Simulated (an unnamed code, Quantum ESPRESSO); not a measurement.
# TiCo (Pm-3m): electron–phonon coupling with Quantum ESPRESSO

What λ does ph.x give for TiCo (Pm-3m), and how does it hang on the broadening?

Program: the unnamed code and Quantum ESPRESSO 7.5. Level of theory: DFT PBE, scalar-relativistic, plane waves, PAW, in the first sound run; inputs show where later runs differ. Results are calculated unless marked as measured.

**1. The structure**

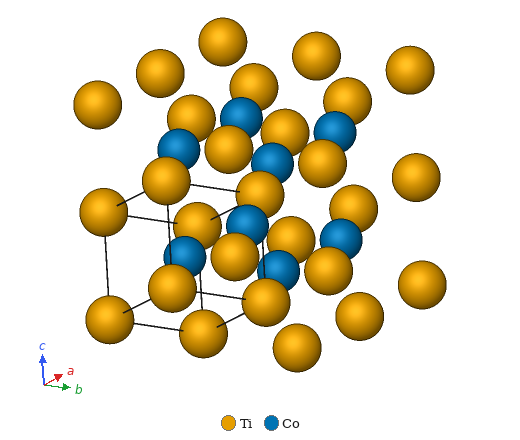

The cell as given, from a free direction (titanium orange, cobalt blue). 2×2×2 cells are drawn. Some periodic images of atoms are drawn too.

As a file:

```cif
data_structure
_symmetry_space_group_name_H-M 'Pm-3m'
_symmetry_Int_Tables_number 221
_cell_length_a 2.9861
_cell_length_b 2.9861
_cell_length_c 2.9861
_cell_angle_alpha 90.000
_cell_angle_beta 90.000
_cell_angle_gamma 90.000
_cell_volume 26.63
loop_
_atom_site_label
_atom_site_type_symbol
_atom_site_symmetry_multiplicity
_atom_site_Wyckoff_symbol
_atom_site_fract_x
_atom_site_fract_y
_atom_site_fract_z
_atom_site_occupancy
Ti1 Ti 1 a 0.00000 0.00000 0.00000 1
Co1 Co 1 b 0.50000 0.50000 0.50000 1
```

**2. Relaxation**

The structure is brought to rest under this functional.

File input.yaml:

```yaml
crystal:
  lattice:
    - [2.98611099, 0.0, 0.0]
    - [0.0, 2.98611099, 0.0]
    - [0.0, 0.0, 2.98611099]
  atoms:
    - { symbol: Ti, position: [0.0, 0.0, 0.0] }
    - { symbol: Co, position: [0.5, 0.5, 0.5], spin: 0.6 }
kpoints:
  mp_grid: { grid: [10, 10, 10] }
hamiltonian:
  xc: pbe
scf:
  occupations: { method: gaussian, width: 0.1 }
output:
  forces: true
  stress: true
  eigenvalues: true
  populations: true
magnetization:
  spin_polarized: true
relax:
  adjacent_minimum: "off"
  f_tol: 0.005
  max_steps: 80
  cell: { stress_tol: 0.05 }
```

Run with:

```console
> dft run input.yaml --threads 4 --pin off --max-ram 8192MiB --backend cpu --events-out ev --progress --plain --runs-dir out
```

Numbers of over 12 decimals in the logs are rounded to 6 here.

Log:

```text
[the first part of the log is left out]
  E_aug_tail   = 0.000174  (compensation charges beyond the density's cutoff)
  E_ewald      = -3752.024944
  E_smearing   = -0.006392  (= −TS)
  E_closure    = -0.000000  (closes the sum)
  Σ components = -7626.631931   (vs F -7626.631931, Δ=0.00e0)
--- Forces (eV/Å), atoms counted from 1 ---
  atom   1  Ti    -0.00000000    -0.00000000     0.00000000
  atom   2  Co    -0.00000000    -0.00000000     0.00000000
  max |Σ_I F_I| component: 2.98e-29 eV/Å
--- Stress (GPa, compression-positive) ---
       -0.005087      -0.000000      -0.000000
       -0.000000      -0.005087      -0.000000
       -0.000000      -0.000000      -0.005087
  P = ⅓ Tr σ = -0.0051 GPa (-0.051 kbar)
--- Band table (eV; the first three rows and the last of 112) ---
  k-point 0 ↑: bands = ["-79.1016", "-42.3632", "-42.3632", "-42.3632", "-40.4196", "-16.5281", "-16.5281", "-16.5281", "8.9452", "12.4484", "12.4484", "14.7712", "14.7712", "14.7712", "17.1497", "17.1497", "19.3584", "19.3584", "19.3584"]
  k-point 1 ↑: bands = ["-79.1014", "-42.3663", "-42.3630", "-42.3630", "-40.4155", "-16.5575", "-16.5260", "-16.5260", "9.1430", "12.5255", "12.5345", "14.7563", "14.7563", "14.8022", "17.0651", "17.1823", "19.0969", "19.0969", "19.3198"]
  k-point 2 ↑: bands = ["-79.1011", "-42.3745", "-42.3625", "-42.3625", "-40.4048", "-16.6339", "-16.5206", "-16.5206", "9.7150", "12.7441", "12.7543", "14.7208", "14.7208", "14.8859", "16.8254", "17.2145", "18.5135", "18.5135", "19.2161"]
  k-point 55 ↓: bands = ["-77.9310", "-41.2424", "-41.2424", "-41.2424", "-40.3587", "-16.7879", "-16.7879", "-16.7879", "14.3422", "14.3422", "14.3422", "14.5491", "14.5491", "14.5491", "16.7441", "16.7441", "19.8075", "19.8075", "23.7996"]
--- Relaxed structure (2 steps of the walk, 2 accepted, 1 SCFs on fresh bases) ---
  F+E_penalty+E_count = -7626.63193073 eV   max|allowed force component| = 1.453e-29 eV/Å   (the final SCF, on the basis selected at the relaxed cell)
  cell:  # Å, volume = 26.6060 Å³
    - [2.985335, 0, 0]
    - [0, 2.985335, 0]
    - [0, 0, 2.985335]
  atoms:
    - { symbol: Ti, position: [0, 0, 0] }
    - { symbol: Co, position: [0.5, 0.5, 0.5] }
--- Löwdin populations: 2 sites ---
  site symbol       q [e]    m [muB]
     0     Ti     11.8314    -0.0610
     1     Co     16.8076     0.9749
  spilling = 0.012448 (of n_electrons = 29.000000)
```

Run time: 3.5 s. Hardware: 4 threads of Arm Neoverse V2, shared host; peak memory 0.36 GiB; 12 s of CPU time.

Little changed from the start: no atom moved by 0.005 Å and no cell edge by 0.1 %.

Numbers from this step:

| Property | Result |
| --- | --- |
| magnetization | 0.8736 μB |
| absolute magnetization | 1.117 μB |
| site moments | -0.04370, 0.9885 μB |
| pressure | -0.005087 GPa |
| volume per atom | 13.30 Å³ |
| metallic on mesh | yes |
| gap on the k-mesh | 0 eV |

The largest force is now zero by symmetry and the largest stress component 0.0051 GPa.

**3. Second program, ground state**

ph.x needs a tightly converged ground state on the same k mesh; the cell is that of the step before.

This step: DFT PBE, scalar-relativistic, plane waves, GBRV ultrasoft pseudopotentials (Quantum ESPRESSO 7.5).

File pw.in:

```
&control
   calculation = 'scf'
   prefix = 'x'
   outdir = './tmp'
   pseudo_dir = './pseudo'
   tprnfor = .true.
   tstress = .true.
/
&system
   ibrav = 1
   celldm(1) = 5.64146482
   nat = 2
   ntyp = 2
   ecutwfc = 52.0
   ecutrho = 416.0
   occupations = 'smearing'
   smearing = 'fd'
   degauss = 0.00734986
   nbnd = 24
   nspin = 2
   starting_magnetization(2) = 0.064
/
&electrons
   conv_thr = 1.0d-11
   mixing_beta = 0.5
/
ATOMIC_SPECIES
 Ti     47.8670  Ti.upf
 Co     58.9332  Co.upf
ATOMIC_POSITIONS crystal
 Ti     0.000000000   0.000000000   0.000000000
 Co     0.500000000   0.500000000   0.500000000
K_POINTS automatic
 8 8 8 0 0 0
```

Run with:

```console
> OMP_NUM_THREADS=1 mpirun -n 4 pw.x -nk 4 -in pw.in > pw.x.log
```

Log:

```text
Program PWSCF v.7.5

     This program is part of the open-source Quantum ESPRESSO suite
     for quantum simulation of materials; please cite
         "P. Giannozzi et al., J. Phys.:Condens. Matter 21 395502 (2009);
         "P. Giannozzi et al., J. Phys.:Condens. Matter 29 465901 (2017);
         "P. Giannozzi et al., J. Chem. Phys. 152 154105 (2020);
     in publications or presentations arising from this work. More details at

     G-vector sticks info
     --------------------
     sticks:   dense  smooth     PW     G-vecs:    dense   smooth      PW
     Sum        1049     517    177                25677     9045    1647

     Using Slab Decomposition

     bravais-lattice index     =            1
     lattice parameter (alat)  =       5.6415  a.u.
     unit-cell volume          =     179.5460 (a.u.)^3
     number of atoms/cell      =            2
     number of atomic types    =            2
     number of electrons       =        29.00
     number of Kohn-Sham states=           24
     kinetic-energy cutoff     =      52.0000  Ry
     charge density cutoff     =     416.0000  Ry
     scf convergence threshold =      1.0E-11
     mixing beta               =       0.5000
     number of iterations used =            8  plain     mixing
     Exchange-correlation= SLA  PW   PBE  PBE
                           (   1   4   3   4   0   0   0)

     celldm(1)=   5.641465  celldm(2)=   0.000000  celldm(3)=   0.000000
     celldm(4)=   0.000000  celldm(5)=   0.000000  celldm(6)=   0.000000

     crystal axes: (cart. coord. in units of alat)
               a(1) = (   1.000000   0.000000   0.000000 )
               a(2) = (   0.000000   1.000000   0.000000 )
               a(3) = (   0.000000   0.000000   1.000000 )

     reciprocal axes: (cart. coord. in units 2 pi/alat)
               b(1) = (  1.000000  0.000000  0.000000 )
               b(2) = (  0.000000  1.000000  0.000000 )
               b(3) = (  0.000000  0.000000  1.000000 )

     PseudoPot. # 1 for Ti read from file:
     ./pseudo/Ti.upf
     Pseudo is Ultrasoft + core correction, Zval = 12.0
     Using radial grid of  851 points,  6 beta functions with:
                l(1) =   0
                l(2) =   0
                l(3) =   1
                l(4) =   1
                l(5) =   2
                l(6) =   2
     Q(r) pseudized with  6 coefficients,  rinner =    1.000   1.000   1.000
                                                       1.000   1.000

     PseudoPot. # 2 for Co read from file:
     ./pseudo/Co.upf
     Pseudo is Ultrasoft + core correction, Zval = 17.0
     Using radial grid of  863 points,  6 beta functions with:
                l(1) =   0
                l(2) =   0
                l(3) =   1
                l(4) =   1
                l(5) =   2
                l(6) =   2
     Q(r) pseudized with  8 coefficients,  rinner =    1.200   1.200   1.200
                                                       1.200   1.200

     atomic species   valence    mass     pseudopotential
     Ti               12.00    47.86700     Ti( 1.00)
     Co               17.00    58.93320     Co( 1.00)

     Starting magnetic structure
     atomic species   magnetization
     Ti              0.000
     Co              0.064

     48 Sym. Ops., with inversion, found

   Cartesian axes

     site n.     atom                  positions (alat units)
         1        Ti     tau(   1) = (   0.0000000   0.0000000   0.0000000  )
         2        Co     tau(   2) = (   0.5000000   0.5000000   0.5000000  )

     number of k points=    35  Fermi-Dirac smearing, width (Ry)=  0.0073
                       cart. coord. in units 2pi/alat
        k(    1) = (   0.0000000   0.0000000   0.0000000), wk =   0.0019531
        k(    2) = (   0.0000000   0.0000000   0.1250000), wk =   0.0117188
        k(    3) = (   0.0000000   0.0000000   0.2500000), wk =   0.0117188
        k(    4) = (   0.0000000   0.0000000   0.3750000), wk =   0.0117188
        k(    5) = (   0.0000000   0.0000000  -0.5000000), wk =   0.0058594
        k(    6) = (   0.0000000   0.1250000   0.1250000), wk =   0.0234375
        k(    7) = (   0.0000000   0.1250000   0.2500000), wk =   0.0468750
        k(    8) = (   0.0000000   0.1250000   0.3750000), wk =   0.0468750
        k(    9) = (   0.0000000   0.1250000  -0.5000000), wk =   0.0234375
        k(   10) = (   0.0000000   0.2500000   0.2500000), wk =   0.0234375
        k(   11) = (   0.0000000   0.2500000   0.3750000), wk =   0.0468750
        k(   12) = (   0.0000000   0.2500000  -0.5000000), wk =   0.0234375
        k(   13) = (   0.0000000   0.3750000   0.3750000), wk =   0.0234375
        k(   14) = (   0.0000000   0.3750000  -0.5000000), wk =   0.0234375
        k(   15) = (   0.0000000  -0.5000000  -0.5000000), wk =   0.0058594
        k(   16) = (   0.1250000   0.1250000   0.1250000), wk =   0.0156250
[...]
k(   28) = (   0.2500000   0.2500000  -0.5000000), wk =   0.0234375
        k(   29) = (   0.2500000   0.3750000   0.3750000), wk =   0.0468750
        k(   30) = (   0.2500000   0.3750000  -0.5000000), wk =   0.0468750
        k(   31) = (   0.2500000  -0.5000000  -0.5000000), wk =   0.0117188
        k(   32) = (   0.3750000   0.3750000   0.3750000), wk =   0.0156250
        k(   33) = (   0.3750000   0.3750000  -0.5000000), wk =   0.0234375
        k(   34) = (   0.3750000  -0.5000000  -0.5000000), wk =   0.0117188
        k(   35) = (  -0.5000000  -0.5000000  -0.5000000), wk =   0.0019531

     Dense  grid:    25677 G-vectors     FFT dimensions: (  40,  40,  40)

     Smooth grid:     9045 G-vectors     FFT dimensions: (  25,  25,  25)

     Check: negative core charge=   -0.000022
     Generating pointlists ...
     new r_m :   0.3572 (alat units)  2.0153 (a.u.) for type    1
     new r_m :   0.3572 (alat units)  2.0153 (a.u.) for type    2

     Initial potential from superposition of free atoms

     starting charge      26.9999, renormalised to      29.0000

     negative rho (up, down):  6.742E-04 6.757E-04
     Starting wfcs are   23 randomized atomic wfcs +    1 random wfcs

     Self-consistent Calculation

     iteration #  1     ecut=    52.00 Ry     beta= 0.50
     Davidson diagonalization with overlap
     ethr =  1.00E-02,  avg # of iterations =  4.1

     negative rho (up, down):  2.593E-05 2.493E-05

     total energy              =    -393.13320165 Ry
     estimated scf accuracy    <      42.58827943 Ry

     total magnetization       =     0.07 Bohr mag/cell
[...]
8.8625  12.8001  12.8001  15.0966  15.0966  15.0966  17.3453  17.3453
    19.2771  19.2771  19.2771  25.4862  25.4862  25.4862  31.9797  31.9797

          k = 0.0000 0.0000 0.1250 (  1145 PWs)   bands (ev):

   -78.4635 -41.7530 -41.7466 -41.7466 -40.6041 -16.7596 -16.7115 -16.7115
     9.1704  12.9349  12.9386  15.0758  15.0758  15.1513  17.1863  17.4004
    18.8789  18.8789  19.2092  24.1733  26.1924  26.1924  31.8310  32.6958

          k = 0.0000 0.0000 0.2500 (  1141 PWs)   bands (ev):

   -78.4630 -41.7675 -41.7458 -41.7458 -40.5862 -16.8670 -16.7039 -16.7039
    10.0429  13.2211  13.3292  15.0359  15.0359  15.2919  16.7424  17.4318
    18.0952  18.0952  19.0370  22.0145  27.9054  27.9054  31.4355  33.1279

          k = 0.0000 0.0000 0.3750 (  1157 PWs)   bands (ev):

   -78.4625 -41.7817 -41.7451 -41.7451 -40.5687 -16.9728 -16.6964 -16.6964
    11.3118  13.2960  13.8717  15.0147  15.0147  15.4466  16.1414  17.0573
    17.4447  17.4447  18.8504  20.6878  30.1183  30.1183  31.0114  33.1910

          k = 0.0000 0.0000-0.5000 (  1140 PWs)   bands (ev):

   -78.4623 -41.7875 -41.7448 -41.7448 -40.5614 -17.0162 -16.6932 -16.6932
    12.4595  12.7804  14.2142  15.0137  15.0137  15.5159  15.7733  16.6697
    17.1962  17.1962  18.7679  20.4056  30.8339  32.3194  32.3194  32.8661

          k = 0.0000 0.1250 0.1250 (  1137 PWs)   bands (ev):

   -78.4633 -41.7545 -41.7501 -41.7463 -40.5975 -16.7594 -16.7522 -16.7082
[...]
k = 0.0000 0.1250 0.2500 (  1140 PWs)   bands (ev):

[...]
k = 0.0000 0.1250 0.3750 (  1147 PWs)   bands (ev):

[...]
k = 0.0000 0.1250-0.5000 (  1142 PWs)   bands (ev):

[...]
k = 0.0000 0.2500 0.2500 (  1141 PWs)   bands (ev):

[...]
k = 0.0000 0.2500 0.3750 (  1138 PWs)   bands (ev):

[...]
k = 0.0000 0.2500-0.5000 (  1134 PWs)   bands (ev):

[...]
k = 0.0000 0.3750 0.3750 (  1133 PWs)   bands (ev):

[...]
k = 0.0000 0.3750-0.5000 (  1138 PWs)   bands (ev):

[...]
k = 0.0000-0.5000-0.5000 (  1132 PWs)   bands (ev):

[...]
k = 0.1250 0.1250 0.1250 (  1135 PWs)   bands (ev):

[...]
k = 0.1250 0.1250 0.2500 (  1142 PWs)   bands (ev):

[...]
k = 0.1250 0.1250 0.3750 (  1144 PWs)   bands (ev):

[...]
k = 0.1250 0.1250-0.5000 (  1140 PWs)   bands (ev):

[...]
k = 0.1250 0.2500 0.2500 (  1148 PWs)   bands (ev):

[...]
k = 0.1250 0.2500 0.3750 (  1135 PWs)   bands (ev):

[...]
k = 0.1250 0.2500-0.5000 (  1136 PWs)   bands (ev):

[...]
k = 0.1250 0.3750 0.3750 (  1136 PWs)   bands (ev):

[...]
k = 0.1250 0.3750-0.5000 (  1138 PWs)   bands (ev):

[...]
k = 0.1250-0.5000-0.5000 (  1128 PWs)   bands (ev):

[...]
k = 0.2500 0.2500-0.5000 (  1140 PWs)   bands (ev):

[...]
k = 0.2500 0.3750-0.5000 (  1132 PWs)   bands (ev):

[...]
k = 0.2500-0.5000-0.5000 (  1128 PWs)   bands (ev):

[...]
k = 0.3750 0.3750-0.5000 (  1118 PWs)   bands (ev):

[...]
k = 0.3750-0.5000-0.5000 (  1120 PWs)   bands (ev):

[...]
k =-0.5000-0.5000-0.5000 (  1088 PWs)   bands (ev):

[...]
------ SPIN DOWN ----------

[...]
k = 0.0000 0.0000-0.5000 (  1140 PWs)   bands (ev):

[...]
k = 0.0000 0.1250-0.5000 (  1142 PWs)   bands (ev):

[...]
k = 0.0000 0.2500-0.5000 (  1134 PWs)   bands (ev):

[...]
k = 0.0000 0.3750-0.5000 (  1138 PWs)   bands (ev):

[...]
k = 0.0000-0.5000-0.5000 (  1132 PWs)   bands (ev):

[...]
k = 0.1250 0.1250 0.3750 (  1144 PWs)   bands (ev):

[...]
k = 0.1250 0.1250-0.5000 (  1140 PWs)   bands (ev):

[...]
k = 0.1250 0.2500 0.2500 (  1148 PWs)   bands (ev):

[...]
k = 0.1250 0.2500 0.3750 (  1135 PWs)   bands (ev):

[...]
k = 0.1250 0.2500-0.5000 (  1136 PWs)   bands (ev):

[...]
k = 0.1250 0.3750 0.3750 (  1136 PWs)   bands (ev):

[...]
k = 0.1250 0.3750-0.5000 (  1138 PWs)   bands (ev):

[...]
k = 0.1250-0.5000-0.5000 (  1128 PWs)   bands (ev):

[...]
k = 0.2500 0.2500 0.2500 (  1138 PWs)   bands (ev):

[...]
k = 0.2500 0.2500 0.3750 (  1136 PWs)   bands (ev):

[...]
k = 0.2500 0.2500-0.5000 (  1140 PWs)   bands (ev):

[...]
k = 0.2500 0.3750 0.3750 (  1133 PWs)   bands (ev):

[...]
k = 0.2500 0.3750-0.5000 (  1132 PWs)   bands (ev):

[...]
k = 0.2500-0.5000-0.5000 (  1128 PWs)   bands (ev):

[...]
k = 0.3750 0.3750 0.3750 (  1121 PWs)   bands (ev):

[...]
k = 0.3750 0.3750-0.5000 (  1118 PWs)   bands (ev):

[...]
13.7750  13.8442  14.1259  14.2790  14.3969  14.8552  16.1197  16.3614
    19.0388  19.4277  22.6535  22.6588  24.6472  25.9883  26.5272  27.8389

          k = 0.3750-0.5000-0.5000 (  1120 PWs)   bands (ev):

   -78.4596 -41.7662 -41.7662 -41.7625 -40.5254 -16.9448 -16.9448 -16.9012
    13.9450  13.9455  14.0524  14.0524  14.7803  14.7803  16.0062  16.2012
    19.2512  19.6828  23.4927  23.4927  23.9194  25.0627  26.8154  27.8125

          k =-0.5000-0.5000-0.5000 (  1088 PWs)   bands (ev):

   -78.4594 -41.7658 -41.7658 -41.7658 -40.5211 -16.9410 -16.9410 -16.9410
    14.1219  14.1219  14.1219  14.4498  14.4498  14.4498  16.0108  16.0108
    19.6937  19.6937  23.6115  24.9280  24.9280  24.9280  26.3134  26.3134

     the Fermi energy is    16.5435 ev

!    total energy              =    -417.79651789 Ry
     estimated scf accuracy    <          1.2E-12 Ry
     smearing contrib. (-TS)   =      -0.00616894 Ry
     internal energy E=F+TS    =    -417.79034894 Ry

     The total energy is F=E-TS. E is the sum of the following terms:
     one-electron contribution =    -212.63163931 Ry
     hartree contribution      =     121.30194425 Ry
     xc contribution           =     -50.69190694 Ry
     ewald contribution        =    -275.76874695 Ry

     total magnetization       =    -0.00 Bohr mag/cell
     absolute magnetization    =     0.00 Bohr mag/cell

     convergence has been achieved in  34 iterations

     negative rho (up, down):  3.055E-04 3.055E-04

     Forces acting on atoms (cartesian axes, Ry/au):

     atom    1 type  1   force =     0.00000000    0.00000000    0.00000000
     atom    2 type  2   force =     0.00000000    0.00000000    0.00000000

     Total force =     0.000000     Total SCF correction =     0.000000

     Computing stress (Cartesian axis) and pressure

     negative rho (up, down):  3.055E-04 3.055E-04
          total   stress  (Ry/bohr**3)                   (kbar)     P=      -25.49
  -0.00017327   0.00000000   0.00000000          -25.49        0.00        0.00
   0.00000000  -0.00017327   0.00000000            0.00      -25.49        0.00
   0.00000000   0.00000000  -0.00017327            0.00        0.00      -25.49

     Writing all to output data dir ./tmp/x.save/ :
     XML data file, charge density, pseudopotentials, collected wavefunctions

   JOB DONE.
```

Numbers from this step:

```
pressure : -2.549 GPa
```

With these potentials, mesh and smearing the cell is at -2.5 GPa, so it is not at its own rest, or the cutoff leaves a Pulay stress.

(Part 1 of 5 ends here.)

[Logs are printed without paths, hosts, clocks, repeated set-up lines and the standing remarks that a program may print on its own settings, such as how far it seeks lower states.]

[Hosts, paths, dates, database ids (printed as entryN), source tags and the programs' standing remarks are cut or masked in the printed files.]
